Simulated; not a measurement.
**Li2Ca: ions taken out**

The task, for Li2Ca: take Li out step by step and find the energy, voltage and change of the cell.

Computed with an electronic-structure code (DFT PBE, scalar-relativistic, plane waves, PAW, unless a step's input says otherwise).

11 further runs of the same task are left out: 11 set aside as unsound or not needed.

### Step 1. The starting structure

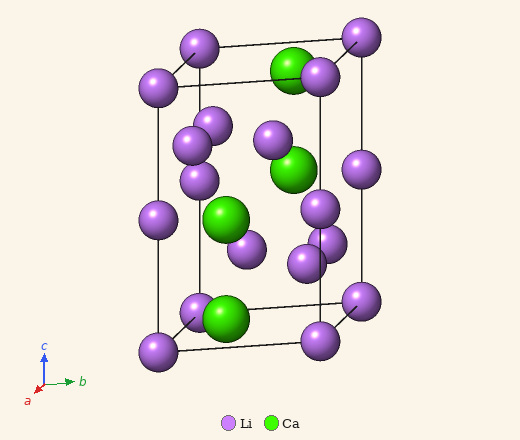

The starting structure, seen slightly off an axis (lithium purple, calcium green). Atoms on the faces are drawn again on the opposite ones.

Structure file:

```cif
data_structure
_symmetry_space_group_name_H-M 'P 1'
_symmetry_Int_Tables_number 1
_cell_length_a 6.1876
_cell_length_b 6.1876
_cell_length_c 10.0087
_cell_angle_alpha 90.000
_cell_angle_beta 90.000
_cell_angle_gamma 120.000
_cell_volume 331.86
loop_
_atom_site_label
_atom_site_type_symbol
_atom_site_fract_x
_atom_site_fract_y
_atom_site_fract_z
_atom_site_occupancy
Li1 Li 0.16728 0.33456 0.25000 1
Li2 Li 0.83272 0.16728 0.75000 1
Li3 Li 0.66544 0.83272 0.25000 1
Li4 Li 0.83272 0.66544 0.75000 1
Li5 Li 0.16728 0.83272 0.25000 1
Li6 Li 0.33456 0.16728 0.75000 1
Li7 Li 0.00000 0.00000 0.00000 1
Li8 Li 0.00000 0.00000 0.50000 1
Ca1 Ca 0.33333 0.66667 0.93768 1
Ca2 Ca 0.66667 0.33333 0.43768 1
Ca3 Ca 0.33333 0.66667 0.56232 1
Ca4 Ca 0.66667 0.33333 0.06232 1
```

This cell was relaxed beforehand with the same method: volume 27.65 Å³/atom, gap on the mesh none (metal).

Reference energy of this cell: -8905.1799 eV (12 atoms, 6×6×4 mesh, zero smearing).

### Step 2. Next: 7 of 8 Li taken out

What is left holds 1 Li, 4 Ca; the cell stays neutral.

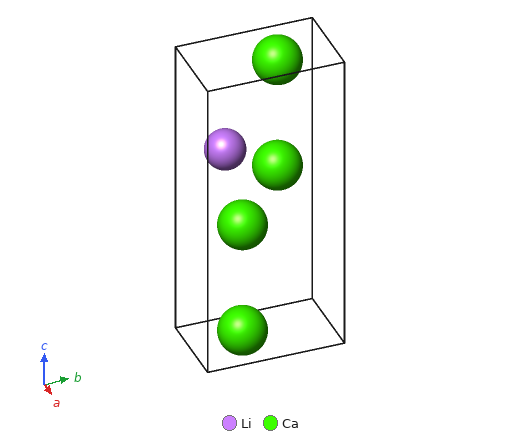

The starting cell, seen slightly off an axis (lithium purple, calcium green). One cell is drawn; atoms on the faces stand again on the opposite ones.

### Step 3. Quick check of gap, pressure and forces

Contents of input.yaml:

```yaml
crystal:
  lattice:
    - [6.1875844443, 0.0, 0.0]
    - [-3.0937922221, 5.3586053168, 0.0]
    - [0.0, 0.0, 10.0086778445]
  atoms:
    - { symbol: Li, position: [0.8327199661, 0.1672800339, 0.75] }
    - { symbol: Ca, position: [0.3333333333, 0.6666666667, -0.0623208742] }
    - { symbol: Ca, position: [0.6666666667, 0.3333333333, 0.4376791258] }
    - { symbol: Ca, position: [0.3333333333, 0.6666666667, 0.5623208742] }
    - { symbol: Ca, position: [0.6666666667, 0.3333333333, 1.0623208742] }
basis:
  ecutwfc: 420
kpoints:
  mp_grid: { grid: [3, 3, 2] }
hamiltonian:
  xc: pbe
scf:
  occupations: { method: gaussian, width: 0.1 }
output:
  forces: true
  stress: true
  eigenvalues: true
```

Launch:

```console
$ dft run input.yaml --threads 2 --pin off --max-ram 5120MiB --backend cpu --events-out ev --progress --plain --runs-dir out
```

Standard output, shortened:

```text
Warning: RAYON_NUM_THREADS=2 ignored (pool sized by the plan → 2); use --threads N
[...]
Pseudopotentials: kind: paw
Pseudopotential: Li, paw, valence charge 3, recommended cutoff 420 eV (normal), Li.paw
Pseudopotential: Ca, paw, valence charge 10, recommended cutoff 420 eV (normal), Ca.paw
Functional definition: PBE
[...]
Crystal: 5 atoms, lattice volume = 331.856 Å³
Basis set: ecut = 420 eV, 6483 PW (Γ), exchange–correlation on 90×90×144 points (8 copies of the dense FFT grid, shifted against one another)
Bands: 27, of which v1, the nominal top of the filled ones, is band 22 counted from 1 (21 counted from 0)
Symmetry: 4 space group operations
Space group: Amm2 (ITA 38), of the structure as read, at distance tolerance 6.9e-5 Å
k-points: 8 of 18 (time reversal used)
[...]
SCF iter   1: F=—  HF=-7468.465496 eV  |F-HF|=—  |Δ(HF+E_count)|=         —  Δρ=3.14e-3  dr2=3.35e-1  ethr=1.77e-3  ⟨swp⟩=10.1  Hψ=1360  notcnv=0
[...]
SCF iter   9: F=-7468.425294 eV  HF=-7468.425294 eV  |F-HF|=8.04e-10  |Δ(HF+E_count)|=   4.99e-9  Δρ=1.02e-6  dr2=6.70e-9  ethr=2.33e-10  ⟨swp⟩=4.6  Hψ=640  notcnv=0
[...]
SCF converged after 9 iterations
Free energy (F): -7468.425294 eV
[...]
E sigma→0 (E₀):  -7468.409890 eV
Entropy (-TS):   -0.030808 eV (-6.162 meV/atom)
Fermi energy:    1.632561 eV
[...]
--- Forces (eV/Å), atoms counted from 1 ---
  atom   1  Li     0.05428923    -0.03134390    -0.00000000
  atom   2  Ca    -0.03955758     0.02283858     0.03573987
  atom   3  Ca     0.01241050    -0.00716521     0.02725076
  atom   4  Ca    -0.03955758     0.02283858    -0.03573987
  atom   5  Ca     0.01241050    -0.00716521    -0.02725076
[...]
--- Stress (GPa, compression-positive) ---
       -0.383155      -0.001336       0.000000
       -0.001336      -0.384697       0.000000
        0.000000       0.000000      -0.615807
  P = ⅓ Tr σ = -0.4612 GPa (-4.612 kbar)
--- Band table (eV; the first three rows and the last of 8) ---
  k-point 0: bands = ["-45.6786", "-41.6443", "-41.6407", "-41.5042", "-41.5006", "-22.6216", "-22.6206", "-22.6167", "-22.6070", "-22.5881", "-22.5461", "-22.4907", "-22.4814", "-22.4787", "-22.4379", "-22.4341", "-22.4290", "-1.5387", "-0.3960", "0.4713", "2.0090", "2.0239", "2.1845", [...]
[...]
```

Wall time 5 s (2 threads of Intel Xeon Platinum 8488C (Sapphire Rapids), shared host); peak memory 0.52 GiB.

From the probe: pressure -0.5 GPa, largest force 0.06 eV/Å, gap on this mesh none (metal). By this gap the next run takes a mesh of 6×6×4.

### Step 4. Full relaxation

input.yaml, as its differences from that of step 3:

```diff
@@ -14,3 +14,3 @@
 kpoints:
-  mp_grid: { grid: [3, 3, 2] }
+  mp_grid: { grid: [6, 6, 4] }
 hamiltonian:
@@ -23 +23,6 @@
   eigenvalues: true
+relax:
+  adjacent_minimum: "off"
+  f_tol: 0.02
+  max_steps: 60
+  cell: { stress_tol: 0.1 }
```

Launch:

```console
$ dft run input.yaml --threads 2 --pin off --max-ram 5120MiB --backend cpu --events-out ev --progress --plain --runs-dir out
```

Standard output, shortened:

```text
Warning: RAYON_NUM_THREADS=2 ignored (pool sized by the plan → 2); use --threads N
[...]
[... 4 set-up lines as earlier in the session ...]
[...]
Crystal: 5 atoms, lattice volume = 331.856 Å³
Basis set: ecut = 420 eV, 6483 PW (Γ), exchange–correlation on 90×90×144 points (8 copies of the dense FFT grid, shifted against one another)
Bands: 27, of which v1, the nominal top of the filled ones, is band 22 counted from 1 (21 counted from 0)
[... 2 set-up lines as earlier in the session ...]
k-points: 39 of 144 (time reversal used)
[...]
relax step   7: F+E_penalty+E_count = -7469.40615929 eV  Δ(F+E_penalty+E_count) = -3.728e-1 eV  max|allowed force component| = 3.307e-1 eV/Å  Δτ_max = 0.1537 Å  P = -0.507 GPa  Ω = 263.808 Å³  energy of the carried Pulay correction = +1.752e-3 eV  (7 SCF iters, dr2 threshold 5.00e-7 eV, accepted)
[...]
relax step   9: F+E_penalty+E_count = -7469.92474251 eV  Δ(F+E_penalty+E_count) = -1.644e-1 eV  max|allowed force component| = 9.745e-2 eV/Å  Δτ_max = 0.1936 Å  P = -0.120 GPa  Ω = 235.890 Å³  energy of the carried Pulay correction = +2.593e-3 eV  (7 SCF iters, dr2 threshold 5.00e-7 eV, accepted)
relax step  10: F+E_penalty+E_count = -7469.93642189 eV  Δ(F+E_penalty+E_count) = -1.168e-2 eV  max|allowed force component| = 4.430e-2 eV/Å  Δτ_max = 0.0909 Å  P = -0.010 GPa  Ω = 232.969 Å³  energy of the carried Pulay correction = +2.686e-3 eV  (6 SCF iters, dr2 threshold 5.00e-7 eV, accepted)
```

### Step 5. More of the same log: 7 of 8 Li taken out, relaxed

The log, continued:

```text
relax step  11: F+E_penalty+E_count = -7469.94510047 eV  Δ(F+E_penalty+E_count) = -8.679e-3 eV  max|allowed force component| = 1.612e-2 eV/Å  Δτ_max = 0.0353 Å  P = -0.117 GPa  Ω = 234.514 Å³  energy of the carried Pulay correction = +2.637e-3 eV  (6 SCF iters, dr2 threshold 2.75e-7 eV, accepted)
relax step  12: F+E_penalty+E_count = -7469.95652085 eV  Δ(F+E_penalty+E_count) = -1.142e-2 eV  max|allowed force component| = 4.767e-2 eV/Å  Δτ_max = 0.1083 Å  P = -0.179 GPa  Ω = 232.900 Å³  energy of the carried Pulay correction = +2.688e-3 eV  (7 SCF iters, dr2 threshold 3.68e-7 eV, accepted)
relax step  13: F+E_penalty+E_count = -7469.96186900 eV  Δ(F+E_penalty+E_count) = -5.348e-3 eV  max|allowed force component| = 1.910e-2 eV/Å  Δτ_max = 0.0306 Å  P = -0.098 GPa  Ω = 230.459 Å³  energy of the carried Pulay correction = +2.767e-3 eV  (5 SCF iters, dr2 threshold 3.61e-7 eV, accepted)
relax step  14: F+E_penalty+E_count = -7469.96286512 eV  Δ(F+E_penalty+E_count) = -9.961e-4 eV  max|allowed force component| = 1.350e-3 eV/Å  Δτ_max = 0.0066 Å  P = -0.038 GPa  Ω = 228.871 Å³  energy of the carried Pulay correction = +2.818e-3 eV  (6 SCF iters, dr2 threshold 5.88e-8 eV, accepted)
relax step  15: F+E_penalty+E_count = -7469.96323073 eV  Δ(F+E_penalty+E_count) = -3.656e-4 eV  max|allowed force component| = 2.454e-3 eV/Å  Δτ_max = 0.0111 Å  P = -0.000 GPa  Ω = 227.499 Å³  energy of the carried Pulay correction = +2.862e-3 eV  (8 SCF iters, accepted)
Basis set: ecut = 420 eV, 4477 PW (Γ), exchange–correlation on 80×80×100 points (8 copies of the dense FFT grid, shifted against one another)
Initial wavefunctions: pseudopotential atomic-orbital guess (no wavefunctions were taken with the density)
iter 1 solved again at ethr=3.66e-7 eV; its pass at ethr=3.10e-3 eV (dr2=1.57e-4 eV) is discarded
SCF iter   1: F=—  HF=-7469.962424 eV  |F-HF|=—  |Δ(HF+E_count)|=         —  Δρ=1.37e-4  dr2=4.39e-6  ethr=3.66e-7  ⟨swp⟩=4.3  Hψ=8953  notcnv=0
preconditioner: auto → Kerker (q_TF=auto, 2.067 Å⁻¹)  [metal: Δε(μ)=0.016 eV  Ē_g=1.901 eV  σ=0.100 eV  W_gap=0.09  n_scr=28 (ndim 8)  ℏωp=7.4 eV  f_vac=0.000  D(μ)=4.97/eV (n_scr^D=24)]
SCF iter   2: F=—  HF=-7469.962439 eV  |F-HF|=—  |Δ(HF+E_count)|=   1.47e-5  Δρ=7.01e-5  dr2=1.12e-6  ethr=1.02e-8  ⟨swp⟩=2.4  Hψ=1525  notcnv=0
SCF iter   3: F=—  HF=-7469.962252 eV  |F-HF|=—  |Δ(HF+E_count)|=   1.87e-4  Δρ=1.91e-6  dr2=4.57e-9  ethr=2.59e-9  ⟨swp⟩=2.0  Hψ=1888  notcnv=0
SCF iter   4: F=—  HF=-7469.962252 eV  |F-HF|=—  |Δ(HF+E_count)|=   4.32e-9  Δρ=5.09e-7  dr2=1.33e-9  ethr=1.00e-12  ⟨swp⟩=6.1  Hψ=3972  notcnv=0
SCF iter   5: F=-7469.962252 eV  HF=-7469.962252 eV  |F-HF|=7.09e-11  |Δ(HF+E_count)|=  9.00e-11  Δρ=1.41e-7  dr2=1.99e-10  ethr=1.00e-12  ⟨swp⟩=3.3  Hψ=3895  notcnv=0
SCF 16 converged in 5 iterations: F = -7469.962252 eV  dr2 = 1.99e-10
relax step  16: F+E_penalty+E_count = -7469.96225201 eV  Δ(F+E_penalty+E_count) = +9.787e-4 eV  max|allowed force component| = 2.424e-3 eV/Å  Δτ_max = 0.0000 Å  P = -0.003 GPa  Ω = 227.499 Å³  stress off target by 6.03e-3 GPa  SCF on the basis re-selected at this cell (its energy is not comparable with the rows above)  (5 SCF iters)
basis re-selected at this cell: Δ(F+E_penalty+E_count) = +9.787e-4 eV, ΔP = -0.003 GPa vs the last step (what re-selecting the basis moved, of the pressure what is left beyond the Pulay correction that the steps carried, after the strain that the cell walked since its last selection, with what the two solves' SCF thresholds leave and, on support functions, any second-order correction that the steps lacked; it is no measure of the basis error at this ecutwfc). The dense FFT grid was sized anew with the basis: this SCF ran on 40×40×50 points, the steps before it on 45×45×72, so part of this shift can come from that change (see relax.cell in the input reference). This SCF's stress stands 6.03e-3 GPa from its target on what of the cell is left free (relax.cell.stress_tol is 1.00e-1 GPa) and its largest allowed force component is 2.42e-3 eV/Å (relax.f_tol is 2.00e-2 eV/Å): within both
SCF converged after 5 iterations
Free energy (F): -7469.962252 eV
Harris-Foulkes:  -7469.962252 eV  (|F-HF|=7.09e-11)
Internal energy: -7469.937419 eV  (E = F + TS)
E sigma→0 (E₀):  -7469.949835 eV
Entropy (-TS):   -0.024833 eV (-4.967 meV/atom)
Fermi energy:    3.302554 eV
--- Per-component energies (eV) ---
  E_band       = -863.861690
  E_kinetic    = 1120.899689
  E_local      = -3979.265877  (includes V_loc(G=0)·N_el)
  E_nonlocal   = 221.735543
  E_hartree    = 1365.602856
  E_xc         = -551.677625
  E_vxc        = -687.896087  (∫ρ·V_xc dr)
  E_paw        = -3453.976394  (= ΣΔE_a)
  E_vpaw       = -270.540308  (= ΣTr[D̂ρ^β])
  E_aug_tail   = -0.000011  (compensation charges beyond the density's cutoff)
  E_ewald      = -2193.255600
  E_smearing   = -0.024833  (= −TS)
  E_closure    = -0.000000  (closes the sum)
  Σ components = -7469.962252   (vs F -7469.962252, Δ=0.00e0)
--- Forces (eV/Å), atoms counted from 1 ---
  atom   1  Li     0.00238807    -0.00137875    -0.00000000
  atom   2  Ca    -0.00179725     0.00103764     0.00242379
  atom   3  Ca     0.00060317    -0.00034824    -0.00082669
  atom   4  Ca    -0.00179725     0.00103764    -0.00242379
  atom   5  Ca     0.00060317    -0.00034824     0.00082669
  max |Σ_I F_I| component: 8.89e-8 eV/Å
--- Stress (GPa, compression-positive) ---
       -0.004447       0.002734      -0.000000
        0.002734      -0.001289       0.000000
       -0.000000       0.000000      -0.004005
  P = ⅓ Tr σ = -0.0032 GPa (-0.032 kbar)
--- Band table (eV; the first three rows and the last of 39) ---
  k-point 0: bands = ["-43.5396", "-39.1426", "-39.1294", "-39.1196", "-39.1069", "-20.2013", "-20.1888", "-20.1820", "-20.1762", "-20.1668", "-20.1477", "-20.0994", "-20.0853", "-20.0413", "-20.0274", "-20.0167", "-19.9929", "-0.2792", "2.2473", "2.8530", "3.3367", "3.6174", "3.6439", "4.0171", "4.0750", "4.0962", "4.1333"]
  k-point 1: bands = ["-43.5396", "-39.1407", "-39.1313", "-39.1178", "-39.1087", "-20.1985", "-20.1848", "-20.1834", "-20.1694", "-20.1559", "-20.1264", "-20.0967", "-20.0875", "-20.0405", "-20.0393", "-20.0294", "-20.0152", "-0.0808", "1.4158", "3.4428", "3.6363", "3.7096", "3.8255", "4.0434", "4.0490", "4.1575", "4.1705"]
  k-point 2: bands = ["-43.5396", "-39.1371", "-39.1349", "-39.1143", "-39.1122", "-20.1929", "-20.1904", "-20.1774", "-20.1747", "-20.1089", "-20.0958", "-20.0926", "-20.0889", "-20.0783", "-20.0597", "-20.0354", "-20.0334", "0.3695", "0.6650", "3.6253", "3.8159", "3.9608", "4.0499", "4.0678", "4.0744", "4.0760", "4.1929"]
  k-point 38: bands = ["-43.5396", "-39.1303", "-39.1282", "-39.1211", "-39.1190", "-20.2016", "-20.1989", "-20.1770", "-20.1739", "-20.1032", "-20.0969", "-20.0929", "-20.0885", "-20.0769", "-20.0693", "-20.0271", "-20.0251", "1.6249", "2.0229", "2.1836", "2.5208", "2.9380", "3.3185", "3.3991", "3.5737", "4.6527", "4.6917"]
--- Relaxed structure (15 steps of the walk, 15 accepted, 1 SCFs on fresh bases) ---
  F+E_penalty+E_count = -7469.96225201 eV   max|allowed force component| = 2.424e-3 eV/Å   (the final SCF, on the basis selected at the relaxed cell)
  cell:  # Å, volume = 227.4991 Å³
    - [5.753511848777279, 0.5550847456913074, 1.204667493829312e-16]
    - [-2.3960384333176608, 5.260229794883908, -8.691855603509566e-17]
    - [1.9486002920937419e-16, -4.984195840278815e-17, 7.200522287953096]
  atoms:
    - { symbol: Li, position: [0.9663874713857485, 0.03361252861425127, 0.75] }
    - { symbol: Ca, position: [0.27601160441504285, 0.7239883955849569, -0.0034639420496327586] }
    - { symbol: Ca, position: [0.6571546429420827, 0.3428453570579172, 0.503388248021499] }
    - { symbol: Ca, position: [0.27601160441504285, 0.7239883955849569, 0.5034639420496329] }
    - { symbol: Ca, position: [0.6571546429420827, 0.3428453570579172, 0.9966117519785013] }
```

Wall time 3.2 min (2 threads of Intel Xeon Platinum 8488C (Sapphire Rapids), shared host); peak memory 0.72 GiB.

The steps of the relaxation:

| step | energy from step 1 (eV/cell) | largest force component (eV/Å) | pressure (GPa) | volume (Å³) |
| --- | --- | --- | --- | --- |
| 1 | 0.0000 | 0.0799 | -0.40 | 331.86 |
| 2 | -0.0455 | 0.0891 | -0.35 | 323.88 |
| 3 | -0.1121 | 0.1157 | -0.35 | 316.29 |
| 4 | -0.2224 | 0.1520 | -0.35 | 305.26 |
| 5 | -0.3981 | 0.1934 | -0.37 | 292.27 |
| 6 | -0.6866 | 0.2827 | -0.42 | 277.61 |
| 7 | -1.0594 | 0.3307 | -0.51 | 263.81 |
| 8 | -1.4136 | 0.3078 | -0.41 | 250.23 |
| 9 | -1.5780 | 0.0974 | -0.12 | 235.89 |
| 10 | -1.5897 | 0.0443 | -0.01 | 232.97 |
| 11 | -1.5983 | 0.0161 | -0.12 | 234.51 |
| 12 | -1.6098 | 0.0477 | -0.18 | 232.90 |
| 13 | -1.6151 | 0.0191 | -0.10 | 230.46 |
| 14 | -1.6161 | 0.0014 | -0.04 | 228.87 |
| 15 | -1.6165 | 0.0025 | 0.00 | 227.50 |
| 16 | -1.6155 | 0.0024 | 0.00 | 227.50 |

Step 1 is the start. Step 16 repeats the geometry before on a plane-wave basis chosen anew for that cell, so the energy can jump there without any move; the table keeps such jumps.

| input's cell | before | after | change |
| --- | --- | --- | --- |
| a (Å) | 6.188 | 5.780 | -6.6 % |
| b (Å) | 6.188 | 5.780 | -6.6 % |
| c (Å) | 10.009 | 7.201 | -28.1 % |
| γ (°) | 120.00 | 108.98 | -11.02° |
| volume (Å³/atom) | 66.37 | 45.50 | -31.4 % |

The atom that moved most is Li1, by 1.26 Å, apart from the change of the cell.

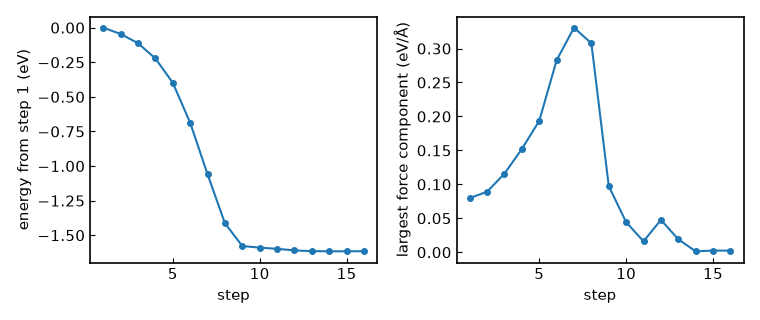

Energy and largest force along the relaxation.

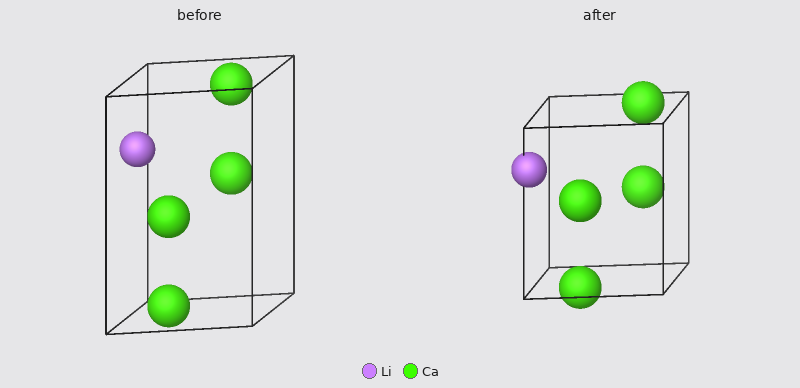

Before and after, at one scale, seen slightly off an axis. One cell is drawn; atoms on the faces stand again on the opposite ones.

(Continued in part 2 of 2.)
